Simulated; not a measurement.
Consider Ba2PF (model structure), space group R-3m.

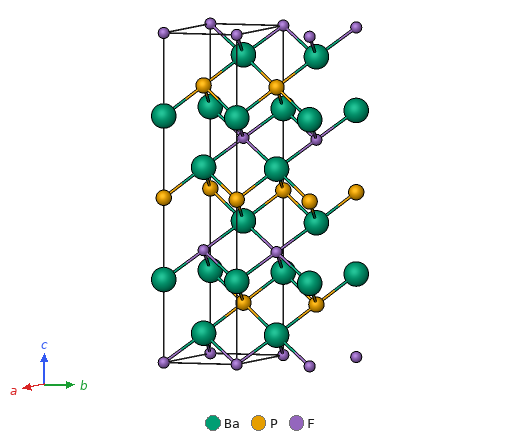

The structure (barium teal, phosphorus orange, fluorine purple). Bonds to atoms that aren't drawn are left out. 1×2×1 conventional cells are drawn. Some periodic images of atoms are drawn too.

```cif
data_structure
_symmetry_space_group_name_H-M 'P 1'
_symmetry_Int_Tables_number 1
_cell_length_a 7.2800
_cell_length_b 7.2800
_cell_length_c 7.2800
_cell_angle_alpha 36.088
_cell_angle_beta 36.088
_cell_angle_gamma 36.088
_cell_volume 119.75
loop_
_atom_site_label
_atom_site_type_symbol
_atom_site_fract_x
_atom_site_fract_y
_atom_site_fract_z
_atom_site_occupancy
Ba1 Ba 0.25188 0.25188 0.25188 1
Ba2 Ba 0.74812 0.74812 0.74812 1
P3 P 0.50000 0.50000 0.50000 1
F4 F 0.00000 0.00000 0.00000 1
```

Level of theory: DFT, PBE, plane-wave PAW, default files, scalar-relativistic, static field response by perturbation theory with local fields. Run with cutoff 420 eV, 6×6×6 k-mesh, fixed occupations, dielectric , k spacing 0.3 Å⁻¹, paw, geometry relaxed.

Question: What does the calculation give for the ε∞ with local fields?

With one main axis (trigonal system), two principal values must be equal and the third, along that axis, is free. The principal values of the ε∞ with local fields are 5.25, 6.41 and 6.41.

ε∞ with local fields:

```
6.41 0.00 0.00
0.00 6.41 0.00
0.00 0.00 5.25
```

Measured cost: 77 s on 2 threads of Arm Neoverse V2, shared host (dielectric response, PBE, Ba2PF, 4 atoms, k-mesh 6×6×6, cutoff 420 eV).

[Logs are printed without paths, hosts, clocks, repeated set-up lines and the standing remarks that a program may print on its own settings, such as how far it seeks lower states.]

[Hosts, paths, dates, database ids (printed as entryN), source tags and the programs' standing remarks are cut or masked in the printed files.]
